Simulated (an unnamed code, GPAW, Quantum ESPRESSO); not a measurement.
# Angle-resolved view of bilayer T-TaS2, part 3 of 9

Wanted: the bands by layer, the work function or ionisation potential, and valence spectra of bilayer T-TaS2. The plain 1×1 cell leaves out the charge-density wave that the real sheet forms.

unnamed code, Quantum ESPRESSO 7.5 and GPAW 26.7.0; DFT, PBE, plane-wave PAW, default files, scalar-relativistic (the session's first sound run).

So far, work function, upper face (eV): step 3 (relaxation) 5.07.

### Step 4. Layer-resolved bands, DOS and potential (continued)

Sums over each group's atoms; a table of it gives point samples, which can step over narrow peaks. Table of DOS of the group by E, zero at the Fermi level; 7 of 10 lines; values in states/eV:

```
E (eV)  other layers: S 3p  layer 1: S 3p  layer 3: S 3p  layer 2: Ta 5d  other layers: Ta 5d  other layers: S 3s  layer 1: S 3s
   -16                   0              0              0               0                    0                   0              0
   -14              0.0242        0.00996         0.0143          0.0123               0.0123               0.411          0.172
   -12                   0              0              0               0                    0                   0              0
   -10                   0              0              0               0                    0                   0              0
    -8                   0              0              0               0                    0                   0              0
    -6                1.12          0.359          0.761           0.426                0.426              0.0659         0.0366
    -4                2.88           1.31           1.57            1.32                 1.32               0.146         0.0756
    -2                1.37          0.716          0.650           0.167                0.167              0.0128        0.00480
     0               0.391          0.208          0.184            1.02                 1.02              0.0160        0.00718
     2               0.362          0.199          0.163            1.13                 1.13             0.00770        0.00491
```

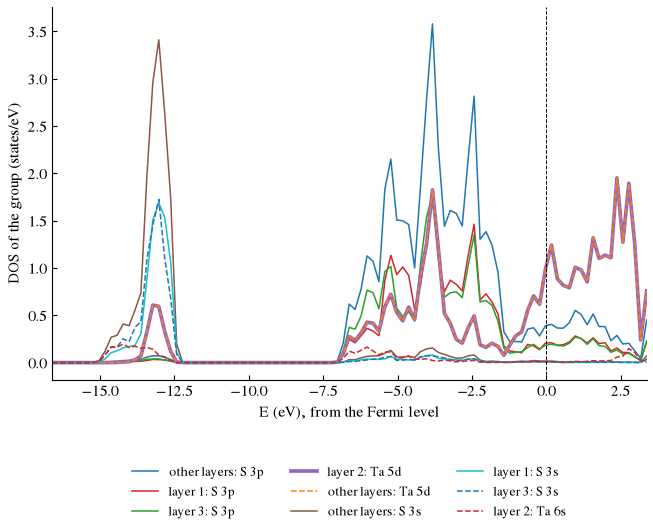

DOS of the group, plotted against E.

This run's widths, added to any smearing of the DOS itself: Gaussian 0.3 eV, Lorentzian 0.2 eV plus 0.03 an eV of depth. Table of intensity by binding energy, zero at the Fermi level; values in % of the maximum within 13 eV:

```
binding energy (eV)  21.2 eV  100 eV  150 eV  1486.7 eV  8047.8 eV
                0.0     24.8    12.2    9.51       24.0       19.6
                2.5     46.1    71.0    76.2       46.3       26.6
                5.0     50.9    60.6    62.2       52.1       36.2
                7.5     2.70    3.26    3.36       3.30       2.63
               10.0    0.500    1.55    1.68       2.14       2.04
               12.5        -    31.8    35.6       51.1       51.8
               15.0        -    5.30    6.08       8.68       9.98
```

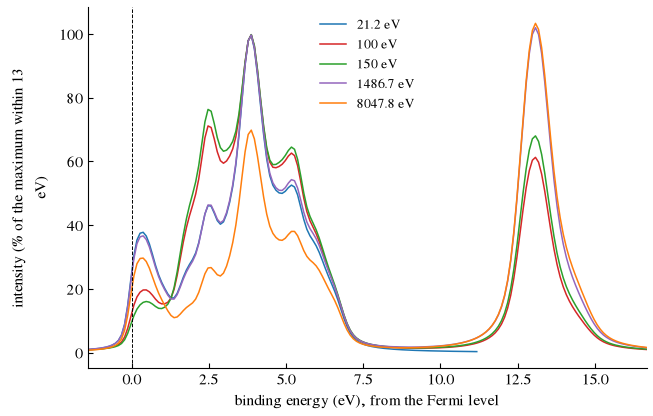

Intensity against binding energy.

Maxima picked by a test of local sharpness, so broad peaks and shoulders can be missing; peaks within 0.45 eV of a curve's cut are left out. Valence peaks, by row:

```
photon energy (eV)  binding energy (eV)  height (% of the maximum within 13 eV)  main shell  its share (%)
              21.2                  5.2                                   52.64       Ta 5d          61.99
              21.2                 3.85                                     100       Ta 5d          69.12
              21.2                  2.5                                   46.47        S 3p          53.11
              21.2                 0.35                                   37.89       Ta 5d          88.78
               100                13.05                                   61.37        S 3s          90.15
               100                  5.2                                   62.69        S 3p          82.87
               100                 3.85                                     100        S 3p          79.63
               100                  2.5                                   71.55        S 3p          90.02
               100                 0.45                                   19.77        S 3p          57.09
               150                13.05                                   68.13        S 3s          94.93
               150                  5.2                                   64.61        S 3p          90.81
               150                 3.85                                     100        S 3p          90.24
               150                  2.5                                   76.75        S 3p          94.86
               150                  0.5                                   16.06        S 3p          80.14
              1487                13.05                                     102        S 3s          82.13
              1487                  5.2                                   54.43       Ta 5d          56.72
              1487                 3.85                                     100       Ta 5d          65.35
              1487                  2.5                                   46.67        S 3p          49.31
              1487                 0.35                                   36.76       Ta 5d          86.52
              8048                 13.1                                   103.4        S 3s           82.6
              8048                 5.25                                   38.21       Ta 5d          69.37
              8048                 3.85                                   70.03       Ta 5d          80.56
              8048                 2.55                                   26.86       Ta 5d          65.82
              8048                 0.35                                    29.8       Ta 5d          92.14
```

From the Fermi level. The planar mean, electrostatic potential by z:

```
z (Å)  planar mean, electrostatic potential (eV)
    0                                       5.12
    2                                       5.12
    4                                       5.12
    6                                       4.71
    8                                      -7.26
   10                                      -7.30
   12                                       3.59
   14                                      -7.72
   16                                      -7.58
   18                                       4.91
   20                                       5.12
   22                                       5.12
```

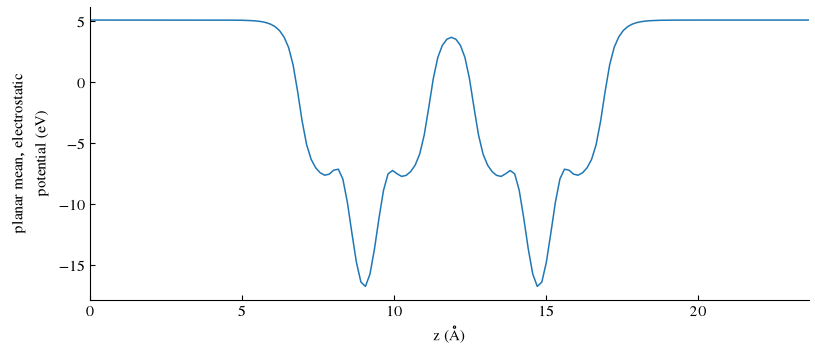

Planar mean, electrostatic potential against z.

The intensity has structure finer than the step of the table below, so its rows give means over 2 eV, whole bins alone (the curve runs from -16.7 to 1.43 eV). Peaks (eV: height): S K-beta -3.9: 99.9; S K-beta, E along x -3.8: 98.8; S K-beta, E along y -3.8: 98.8; S K-beta, E along z -4.0: 104; S L2,3 -13.1: 99.8.

Shapes are the site's partial DOS without matrix elements, which overweights lines from ligand s bands. Table of intensity by emission energy less the core level's binding energy, zero at the Fermi level; means over each step; values in % of the unpolarised maximum:

```
emission energy less the core level's binding energy (eV)  S K-beta  S K-beta, E along x  S K-beta, E along y  S K-beta, E along z  S L2,3  Ta L-beta5
                                                      -14      1.63                 1.40                 1.40                 2.08    40.9        21.2
                                                      -12      1.46                 1.26                 1.26                 1.85    28.0        24.7
                                                      -10      1.66                 1.66                 1.66                 1.66    1.25        27.0
                                                       -8      5.69                 5.94                 5.94                 5.20   0.512        43.0
                                                       -6      44.9                 46.5                 46.5                 41.6    2.85        75.9
                                                       -4      84.6                 83.4                 83.4                 86.8    4.34        97.7
                                                       -2      58.0                 55.7                 55.7                 62.7    1.59        82.1
                                                        0      11.5                 10.6                 10.6                 13.2   0.474        55.9
```

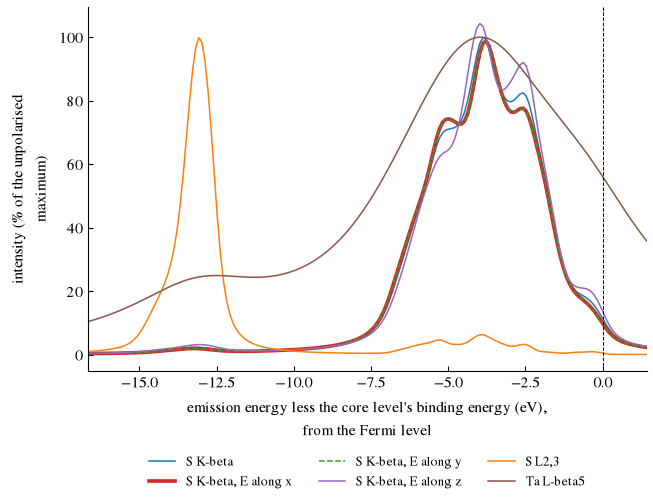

Intensity, plotted against emission energy less the core level's binding energy.

Sums over each group's atoms; left-over states aren't shared out by site. Site centres, by row:

```
       group  element  shell  occupied states  centre of occupied part (eV)  centre up to the window's top (eV)
     layer 1        S     3s            1.759                        -12.19                              -12.06
     layer 1        S     3p            4.376                        -3.759                              -3.108
     layer 2       Ta     6s           0.6116                         -9.67                              -7.833
     layer 2       Ta     5d            3.808                        -4.563                              -1.394
     layer 3        S     3s            1.757                        -12.28                              -12.11
     layer 3        S     3p            4.375                        -3.936                              -3.302
other layers        S     3s            3.516                        -12.24                              -12.09
other layers        S     3p            8.752                        -3.848                              -3.205
other layers       Ta     6s           0.6116                         -9.67                              -7.833
other layers       Ta     5d            3.808                        -4.563                              -1.394
```

The broadened DOS, unweighted empty DOS by E, zero at the Fermi level; read off at these points:

```
E (eV)  broadened DOS, unweighted empty DOS (states/eV/cell)
-0.750                                                9.1e-4
-0.500                                                0.0362
-0.250                                                 0.408
 0.000                                                  1.58
 0.250                                                  2.57
 0.500                                                  2.64
 0.750                                                  2.72
 1.000                                                  2.96
 1.250                                                  3.05
 1.500                                                  3.22
 1.750                                                  3.28
 2.000                                                  3.22
 2.250                                                  3.57
 2.500                                                  3.83
 2.575                                                  3.83
 2.750                                                  3.66
```

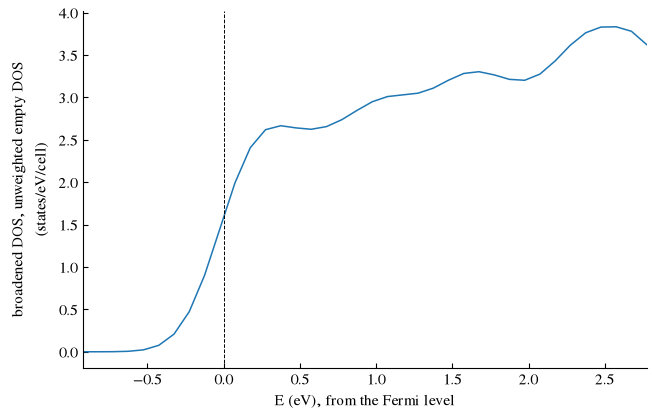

Broadened DOS, unweighted empty DOS against E.

The spectra weight each projected shell by its atomic cross section (Dirac–Hartree–Slater) and angular factor, for unpolarised light with the analyser at 54.7° from the beam. Broadening, on top of any smearing of the DOS itself: a Gaussian of 0.3 eV and a Lorentzian of 0.2 eV plus 0.03 times the binding energy (full widths), Fermi edge at 77 K. Each atom is damped by exp[−depth/(λ cos θ)], θ = 0° from the normal, λ from the universal curve. The files freeze Ta 4f, so the spectra stop above those lines. Curves are cut 10 eV under the photon energy, above any shell that the free atom's threshold puts out of reach, or at the lower edge of the window: 11.2 eV at 21.2 eV, 16.7 eV at 100 eV, 16.7 eV at 150 eV, 16.7 eV at 1486.7 eV and 16.7 eV at 8047.8 eV. A star in tables and legends marks shells that hold the states left over by the projection (1.1 % of the filled ones), a stand-in for orbitals that the files don't project on. Dipole terms alone, which is rough above 3 keV; no background, satellites or final-state effects.

How the area divides among the shells (%):

```
shell  21.2 eV  100 eV  150 eV  1486.7 eV  8047.8 eV
 S 3s      0.0    23.4    26.2       32.8       41.1
 S 3p     34.9    64.0    69.5       21.2        5.8
Ta 6s      0.0     0.3     0.4        1.3        5.4
Ta 5d     64.9    12.3     3.9       44.4       47.0
```

Regions along c: top from 14.0 to 20.3 Å, middle from 9.8 to 14.0 Å.

States with weight above 0.08 nearest the zero at K of the zone, within the window kept, -6.8 to 3.7 eV (levels that the program groups as degenerate share a row):

```
E (eV)  weight, total  weight, top  weight, middle
 -5.33           1.00         0.31            0.38
 -5.23           2.00         0.98            0.04
 -3.69           2.00         0.61            0.78
 -3.69           1.00         0.31            0.37
 -3.53           2.00         0.76            0.49
 -3.25           1.00         0.25            0.50
  1.44           2.00         0.80            0.41
  1.44           1.00         0.43            0.14
  1.48           1.00         0.43            0.14
  1.87           2.00         0.80            0.39
```

States with weight above 0.08 nearest the zero at Γ of the zone, within the window kept, -6.8 to 3.7 eV (levels that the program groups as degenerate share a row):

```
E (eV)  weight, total  weight, top  weight, middle
 -3.84           2.00         0.72            0.57
 -3.81           2.00         0.73            0.53
 -3.19           1.00         0.32            0.36
 -1.89           1.00         0.33            0.34
 -0.80           2.00         0.54            0.93
 -0.68           2.00         0.54            0.92
  0.14           2.00         0.84            0.31
  0.16           2.00         0.84            0.31
  0.24           1.00         0.36            0.27
  0.87           1.00         0.29            0.42
```

States with weight above 0.08 nearest the zero at M of the zone, within the window kept, -6.8 to 3.7 eV (levels that the program groups as degenerate share a row):

```
E (eV)  weight, total  weight, top  weight, middle
 -3.23           1.00         0.35            0.30
 -2.45           1.00         0.34            0.33
 -2.07           1.00         0.30            0.40
 -1.83           1.00         0.28            0.44
 -1.21           1.00         0.39            0.21
 -0.95           1.00         0.31            0.38
  2.56           1.00         0.48            0.04
  2.56           1.00         0.48            0.04
  3.13           1.00         0.45            0.11
  3.13           1.00         0.45            0.11
```

The largest force component on a free atom is 0.174 eV/Å. The relaxation held a dispersion term that this run leaves out, so the two needn't agree; the term doesn't enter the levels. The work function differs by 0.04 eV from that of the relaxation's coarser mesh, a measure of the mesh error. At the Fermi level the DOS is 2.99 states/eV a cell, and on the broadened curves Ta 5d holds 69 % of the total there.

### Step 5. With spin–orbit coupling

This step: DFT, PBE, plane-wave PAW, default files, with spin-orbit coupling (unnamed code).

Spin–orbit coupling splits and shifts levels of heavy atoms, so the bands are solved again with spinors.

Input file input.yaml:

```yaml
crystal:
  lattice:
    - [3.3500000002, 0.0, 0.0]
    - [-1.6750000001, 2.9011851028, 0.0]
    - [0.0, 0.0, 23.79]
  atoms:
    - { symbol: S, position: [0.3333333333, 0.6666666667, 0.6849417375] }
    - { symbol: Ta, position: [0.0, 0.0, 0.620296534] }
    - { symbol: S, position: [0.6666666667, 0.3333333333, 0.5558702503] }
    - { symbol: S, position: [0.3333333333, 0.6666666667, 0.4441297497] }
    - { symbol: Ta, position: [0.0, 0.0, 0.379703466] }
    - { symbol: S, position: [0.6666666667, 0.3333333333, 0.3150582625] }
kpoints:
  mp_grid: { grid: [12, 12, 1] }
  band_path:
    path:
      - [0.3333333333333, 0.3333333333333, 0.0]
      - [0.0, 0.0, 0.0]
      - [0.5, 0.0, 0.0]
      - [0.3333333333333, 0.3333333333333, 0.0]
    npoints: 20
scf:
  occupations: { method: fermi_dirac, width: 0.02 }
  n_extra_bands: 16
hamiltonian:
  xc: pbe
  pseudopotentials: { kind: paw_fr }
output:
  forces: true
  write_potential: true
  volumetric_format: []
  fatbands: true
magnetization:
  noncollinear: true
  spin_orbit: true
```

The run is started by

```console
$ dft run input.yaml --threads 4 --pin off --max-ram 12288MiB --backend cpu --events-out ev --progress --plain --runs-dir out
```

Numbers of over 12 decimals in the logs are rounded to 6 here.

The program printed:

```text
[...]
non-collinear run that drives no moment, with spin-orbit: no starting moment large enough to seed its density (crystal.atoms[].spin), no starting occupations that ask for one, no magnetisation constraint and no magnetic field, so the semilocal B_xc is pinned to zero
Crystal: 6 atoms, lattice volume = 231.214 Å³
Basis set: ecut = 420 eV, 4567 PW (Γ), exchange–correlation on 48×48×320 points (8 copies of the dense FFT grid, shifted against one another)
Bands: 66, of which v1, the nominal top of the filled ones, is band 50 counted from 1 (49 counted from 0)
Symmetry: 12 space group operations + 12 with time reversal
[...]
k-points: 19 of 144
Projection manifold: j_resolved (fully-relativistic pseudo-atomic orbitals)
[...]
SCF iter   1: F=—  HF=-23525.102253 eV  |F-HF|=—  |Δ(HF+E_count)|=         —  Δρ=3.53e-2  dr2=3.80e0  dr2_m=0.00e0 (ungated)  ethr=3.10e-3  |M|=0.00e0 ∫|m|=0.00e0 μB  |m|>n=0.0e0 m-floor=0.0e0 τ_xc=0.0e0  β_m=1.00  ⟨swp⟩=8.5  Hψ=3526  notcnv=0  defer=20
[...]
spin=Noncollinear: LDOS preconditioning applied to the charge; magnetization (m_x, m_y, m_z) channels mix plain (no charge-response kernel on spin).
SCF iter   2: F=—  HF=-23524.402713 eV  |F-HF|=—  |Δ(HF+E_count)|=   7.00e-1  Δρ=2.10e-2  dr2=1.31e0  dr2_m=0.00e0 (ungated)  ethr=3.10e-3  |M|=0.00e0 ∫|m|=0.00e0 μB  |m|>n=0.0e0 m-floor=0.0e0 τ_xc=0.0e0  β_m=0.84  ⟨swp⟩=4.2  Hψ=1776  notcnv=0  defer=132
[...]
SCF iter   8: F=-23524.022044 eV  HF=-23524.022044 eV  |F-HF|=4.94e-8  |Δ(HF+E_count)|=   3.00e-7  Δρ=4.07e-6  dr2=3.93e-8  dr2_m=0.00e0 (ungated)  ethr=2.00e-10  |M|=0.00e0 ∫|m|=0.00e0 μB  |m|>n=0.0e0 m-floor=0.0e0 τ_xc=0.0e0  ⟨swp⟩=19.9  Hψ=6064  notcnv=0
SCF 1 converged in 8 iterations: F = -23524.022044 eV  dr2 = 3.93e-8
[...]
SCF converged after 8 iterations
Magnetization: |M| = 0.0000 μB,  M = (+0.0000, +0.0000, +0.0000) μB
Absolute magnetization: 0.0000 μB (∫|m|)
  site 0: m = (+0.0000, +0.0000, +0.0000) μB, |m| = 0.0000 μB  (R = 1.02 Å)
  site 1: m = (+0.0000, +0.0000, +0.0000) μB, |m| = 0.0000 μB  (R = 1.02 Å)
  site 2: m = (+0.0000, +0.0000, +0.0000) μB, |m| = 0.0000 μB  (R = 1.02 Å)
  site 3: m = (+0.0000, +0.0000, +0.0000) μB, |m| = 0.0000 μB  (R = 1.02 Å)
  site 4: m = (+0.0000, +0.0000, +0.0000) μB, |m| = 0.0000 μB  (R = 1.02 Å)
  site 5: m = (+0.0000, +0.0000, +0.0000) μB, |m| = 0.0000 μB  (R = 1.02 Å)
Free energy (F): -23524.022044 eV
[...]
Internal energy: -23524.017195 eV  (E = F + TS)
E sigma→0 (E₀):  -23524.019620 eV
Entropy (-TS):   -0.004849 eV (-0.808 meV/atom)
Fermi energy:    2.674207 eV
[...]
--- Forces (eV/Å), atoms counted from 1 ---
  atom   1  S      0.00000000     0.00000000     0.16666962
  atom   2  Ta     0.00000000     0.00000000     0.04464149
  atom   3  S      0.00000000    -0.00000000     0.07015683
  atom   4  S     -0.00000000     0.00000000    -0.07015683
  atom   5  Ta    -0.00000000    -0.00000000    -0.04464149
  atom   6  S     -0.00000000    -0.00000000    -0.16666962
  max |Σ_I F_I| component: 2.78e-17 eV/Å
--- Band table (eV; the first three rows and the last of 19) ---
  k-point 0: bands = [... 46 lower, 2.0645, 2.0645, 2.6901, 2.6901, 2.7914, 2.7914, 2.8248, 2.8248, ... 12 higher]
  k-point 1: bands = [... 46 lower, 1.6077, 1.6077, 2.7772, 2.7772, 2.9004, 2.9004, 3.2085, 3.2085, ... 12 higher]
  k-point 2: bands = [... 46 lower, 1.1338, 1.1338, 2.5290, 2.5290, 2.6726, 2.6726, 3.6839, 3.6839, ... 12 higher]
  k-point 18: bands = [... 46 lower, -0.5464, -0.5464, 3.9946, 3.9946, 4.0574, 4.0574, 4.0862, 4.0862, ... 12 higher]
```

Run time: 54 s. Hardware: 4 threads of AMD EPYC 9R14 (Zen 4), shared host; peak memory 1.6 GiB; 3.6 min of CPU time.

Numbers from this step:

```
free energy               : -23524.0220 eV
energy at zero smearing   : -23524.0196 eV
smearing term TS          : 0.004849 eV
work function, upper face : 5.116 eV
work function, lower face : 5.116 eV
```

Electronic bands along the path, in eV, zero at the Fermi level; # counts the bands kept:

```
point    #21    #22    #23    #24   #25   #26   #27   #28
    K   1.32   1.32   1.38   1.38  1.41  1.41  1.67  1.67
    Γ   0.02   0.02   0.12   0.12  0.15  0.15  0.17  0.17
    M  -1.20  -1.20  -0.95  -0.95  2.51  2.51  2.52  2.52
    K   1.32   1.32   1.38   1.38  1.41  1.41  1.67  1.67
```

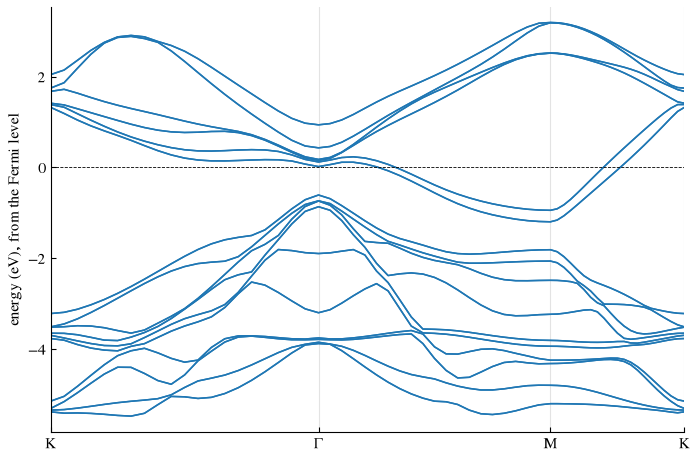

Electronic bands along the path.

Side by side:

```
                      quantity  this run  base run  difference
work function, upper face (eV)    5.1163    5.1168     -5.0e-4
work function, lower face (eV)    5.1163    5.1168     -5.0e-4
```

Of the bands kept, 4 cross the Fermi level on this path (spinor bands, one electron each).

[end of part 3 of 9]

[Logs are printed without paths, hosts, clocks, repeated set-up lines and the standing remarks that a program may print on its own settings, such as how far it seeks lower states.]

[Hosts, paths, dates, database ids (printed as entryN), source tags and the programs' standing remarks are cut or masked in the printed files.]

[Maps of the electrostatic potential energy from the unnamed code leave out the sawtooth potential of an applied field or a dipole correction, so their vacuum need not be flat; work functions include it.]
